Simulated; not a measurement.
# Atomic calculation, with input and output: C⁴⁺

- system: the carbon ion C⁴⁺ in the configuration 1s2.
- method: non-relativistic Kohn-Sham, exchange-only B88, spin-polarised, spherical densities, point nucleus (the in-house radial solver)

### Input file
```
Z 6
configuration [He] 2s0 2p0
relativity non-relativistic
functional b88,
spin polarised
nucleus point
```

Energies in input and log are in hartree, lengths in bohr.

### Log
```
1s      1   1.0000         -13.11912731
2s      1   0.0000          -2.56033129
2p      1   0.0000          -2.31308256
1s      2   1.0000         -13.11912731
2s      2   0.0000          -2.56033129
2p      2   0.0000          -2.31308256
Etot -32.339360809865596
Ekin 32.33936080864443
Encl -68.21625894588244
Eh 7.034199858636299
Exc -3.4966625312638766
err 1.2253474776917844e-09
it 12
```

### Orbitals

```csv
orbital,occupation,energy (eV),⟨r⟩ (bohr),outer maximum (bohr)
1s up,1,−356.990,0.2680,0.173
1s down,1,−356.990,0.2680,0.173
```

### Slater integrals of the outer shells (hartree)

```csv
integral,value
"F0(1s,1s)",3.5171
```

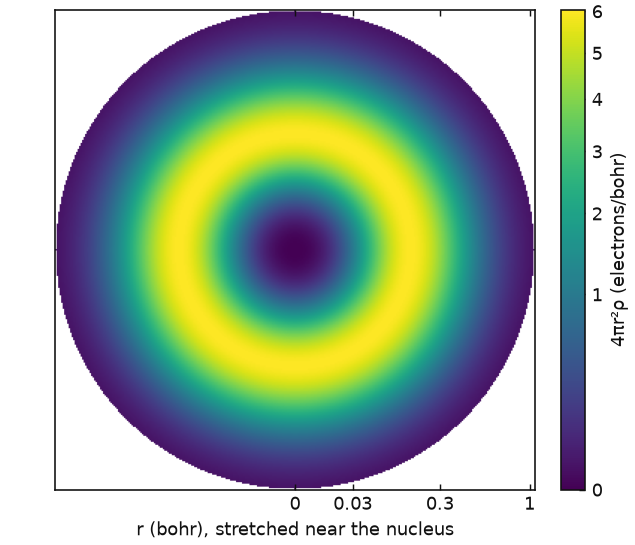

Fig. 1: The radial density 4πr²ρ as a disc about the nucleus, with the radius drawn as r to the power 0.4. There is one bright ring, at r = 0.174 bohr.

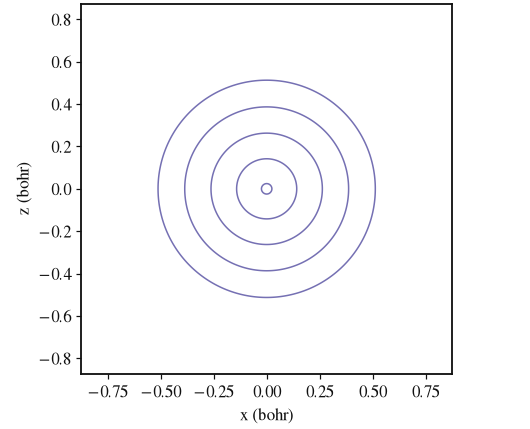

Fig. 2: The 1s orbital. The radial function comes from the spherical calculation and is multiplied by a real spherical harmonic; the overall sign is chosen so that the largest lobe of P(r) is positive. In the xz plane through the nucleus, contours of ψ are drawn, solid for positive and dashed for negative values, each about twice the one before. It has no angular node and no radial node. The maximum of P² lies at 0.173 bohr, ⟨r⟩ = 0.268 bohr, 90 % of the charge lies within 0.479 bohr, and the eigenvalue is −357.0 eV, with 2 electrons in the shell.

### Results in brief

| quantity | value |
| --- | --- |
| outcome | converged |
| total energy | −32.339361 hartree |
| kinetic energy | 32.339361 hartree |
| electron–nucleus energy | −68.216259 hartree |
| Hartree energy | 7.034200 hartree |
| exchange–correlation energy | −3.496663 hartree |
| radius at density 0.001 e/bohr³ | 1.06 bohr |
| SCF iterations | 12 |
| hardware | 1 CPU thread, shared host |

The run behind this took 0.04 s on one thread (processor not recorded).
